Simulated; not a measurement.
# CsBr (Pm-3m): from the cell to its phonons, part 3 of 3

How does CsBr (Pm-3m) vibrate, and is this structure a minimum?

DFT PBE, scalar-relativistic, plane waves, PAW.

So far. Step 3 (Relaxing to small forces for the phonons): The forces vanish by symmetry and the pressure is 0.004 GPa, within the tolerances set. The cell now holds 42.28 Å³/atom. Step 4 (Modes at Γ): Before it was imposed, the acoustic sum rule was missed by 5.6e-4 eV/Å² and the charge sum rule by 0.0011 e. Small misses are needed for a sound result but don't prove that mesh and cutoff are converged. The lowest optical mode is real, 55.0 cm⁻¹. The relaxed cell has a = 4.389 Å (conventional setting).

The database entry behind the starting cell differs from later determinations by our own check (0.1 to 0.3 % short, probably kX units), so it need not match the best structure at ambient conditions.

**5. The dispersion (continued)**

The phonon density of states has structure finer than the step of the table below, so its rows give means over 5 cm⁻¹, whole bins alone (the curve runs from 0.5 to 99.5 cm⁻¹). Peaks (cm⁻¹: height): 28.5: 0.105, 50.5: 0.202, 55.5: 0.228, 63.5: 0.125, 68.5: 0.156.

Tetrahedra on a 14×14×14 mesh, mean over bins of 1 cm-1. Interpolated from a 2×2×2 q mesh, rough between the solved points. Table of phonon density of states by wavenumber; means over each step:

```
wavenumber (cm⁻¹)  phonon density of states (1/cm⁻¹/cell)
                5                                  7.5e-4
               10                                 0.00339
               15                                 0.00987
               20                                  0.0207
               25                                  0.0524
               30                                  0.0928
               35                                  0.0673
               40                                  0.0779
               45                                   0.131
               50                                   0.180
               55                                   0.164
               60                                  0.0797
               65                                   0.102
               70                                  0.0956
               75                                  0.0389
               80                                  0.0310
               85                                  0.0257
               90                                  0.0165
               95                                  0.0101
```

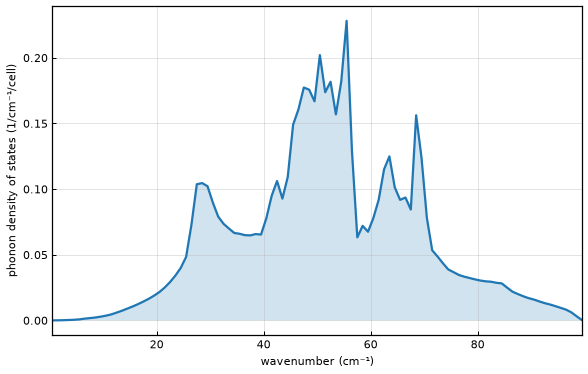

Phonon density of states against wavenumber.

The partial phonon density of states has structure finer than the step of the table below, so its rows give means over 10 cm⁻¹, whole bins alone (the curve runs from -10 to 112 cm⁻¹). Peaks (cm⁻¹: height): Br 53.8: 0.0860, 68.5: 0.0936; Cs 29.2: 0.0794, 51.5: 0.101.

Phonopy on the run's constants, 13x13x13 mesh, Gaussian sigma 2.0 cm-1. Interpolated from a 2×2×2 q mesh, rough between the solved points. Partial phonon density of states against wavenumber; means over each step; values in 1/cm⁻¹/cell:

```
wavenumber (cm⁻¹)       Br       Cs
                0   1.3e-4   2.1e-4
               10  0.00154  0.00287
               20  0.00654   0.0183
               30   0.0102   0.0674
               40   0.0264   0.0597
               50   0.0796   0.0871
               60   0.0639   0.0415
               70   0.0708   0.0124
               80   0.0264  0.00432
               90   0.0123  0.00478
              100  0.00223  0.00123
```

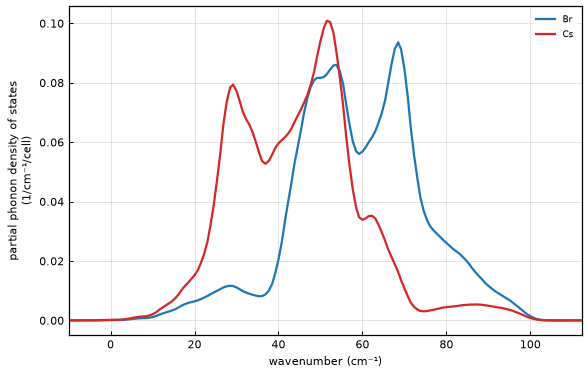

Partial phonon density of states against wavenumber.

Second derivatives of the energy by pair, one row for each kind of neighbour of each atom listed. Each entry sums the pair over the periodic images of the supercell that the q mesh stands for, and in a polar crystal it holds the long-range dipole part too. Force constants by pair, by row:

```
atom  neighbour  distance (Å)  third of the trace (eV/Å²)  along the pair's line (eV/Å²)
 Cs1     itself             0                       1.037                              –
 Cs1         Br         3.801                     -0.0695                        -0.1487
 Cs1         Cs         4.389                     -0.0805                        -0.5919
 Cs1         Cs         6.207                     -0.0404                        -0.1197
 Br2     itself             0                        1.04                              –
 Br2         Cs         3.801                     -0.0695                        -0.1487
 Br2         Br         4.389                     -0.0895                        -0.4819
 Br2         Br         6.207                     -0.0276                        -0.0828
```

Harmonic thermodynamic functions per atom, from the density of states. Interpolated from a 2×2×2 q mesh, rough between the solved points. Thermodynamic functions, by row:

```
T (K)  F_vib (meV/atom)  S (J/mol-atom/K)  C_V (J/mol-atom/K)
    0              9.65                 0                   0
   50              5.71             18.79               20.56
  100             -8.43             34.34               23.71
  200            -53.68             51.15               24.62
  300            -112.2             61.18                24.8
  400            -179.5             68.32               24.86
  500            -253.3             73.87               24.89
  600            -332.3             78.41                24.9
  700            -415.6             82.25               24.91
  800            -502.6             85.58               24.92
  900            -592.9             88.51               24.92
 1000              -686             91.14               24.93
```

Harmonic mean-square displacement, third of the trace. Interpolated from a 2×2×2 q mesh, rough between the solved points. Mean square displacements, by row:

```
T (K)  Cs1 U_eq (Å²)  Br2 U_eq (Å²)
    0        0.00322        0.00395
  100        0.01399        0.01307
  300        0.04117        0.03787
  600        0.08218        0.07548
```

Symmetry leaves 4 wavevectors to solve. The lowest mode among them, the acoustic zeros apart, lies at q = (0, -0.5, -0.5) and is real, 26.1 cm⁻¹.

**6. Results**

```json
{
  "space group after relaxation (within 0.01 Å)": "Pm-3m",
  "volume per atom": "42.3 Å³",
  "gap on the k-mesh": "4.25 eV",
  "highest optical mode at the zone centre (no LO-TO term)": "55.0 cm⁻¹",
  "top of the zone-centre spectrum with the field": "99.7 cm⁻¹",
  "lowest optical zone-centre mode": "55.0 cm⁻¹",
  "mean high-frequency dielectric constant": "2.93",
  "mean static dielectric constant": "9.62",
  "largest Born charge (third of the trace)": "1.32 e",
  "lowest mode on the q mesh (acoustic modes at Γ apart)": "26.1 cm⁻¹",
  "highest frequency on the path or at a solved wavevector": "99.7 cm⁻¹",
  "zero-point energy per atom": "9.65 meV",
  "heat capacity at 300 K": "24.8 J/(mol atoms K)",
  "vibrational entropy at 300 K": "61.2 J/(mol atoms K)",
  "Debye temperature (second moment)": "101 K",
  "imaginary modes on the 2×2×2 q mesh": "none"
}
```

The structure is a minimum as far as tested: no mode is imaginary at the 4 irreducible wavevectors of the 2×2×2 mesh, and the softest away from the acoustic zeros lies at 26 cm⁻¹. Without the field, the optical modes at Γ form one degenerate level at 55 cm⁻¹. With the macroscopic field of the longitudinal modes the top of the zone-centre spectrum lies at 100 cm⁻¹, against 55 cm⁻¹ without it. Lattice motion raises the mean dielectric constant from 2.932 to 9.621. The strongest infrared line is at 55 cm⁻¹. The q mesh stands for a supercell only 8.8 Å across, so branches between the solved wavevectors are rough. Spin-orbit coupling is left out, which can matter for the heavy elements here. These are harmonic frequencies at zero temperature: anharmonic shifts, linewidths and thermal expansion are left out.

Wall times in the study that this comes from, which may hold more runs than are used here (PBE, CsBr, 2 atoms, k-mesh 6×6×6, cutoff 420 eV), all on 4 threads of Arm Neoverse V1, shared host:

| run | q-mesh | runs | wall time |
| --- | --- | --- | --- |
| cell relaxation | – | 2 | 1.1 to 2.2 s each |
| DFPT phonons | – | 1 | 7.6 s |
| DFPT phonons | 2×2×2 | 1 | 13 s |

[Logs are printed without paths, hosts, clocks, repeated set-up lines and the standing remarks that a program may print on its own settings, such as how far it seeks lower states.]

[Hosts, paths, dates, database ids (printed as entryN), source tags and the programs' standing remarks are cut or masked in the printed files.]
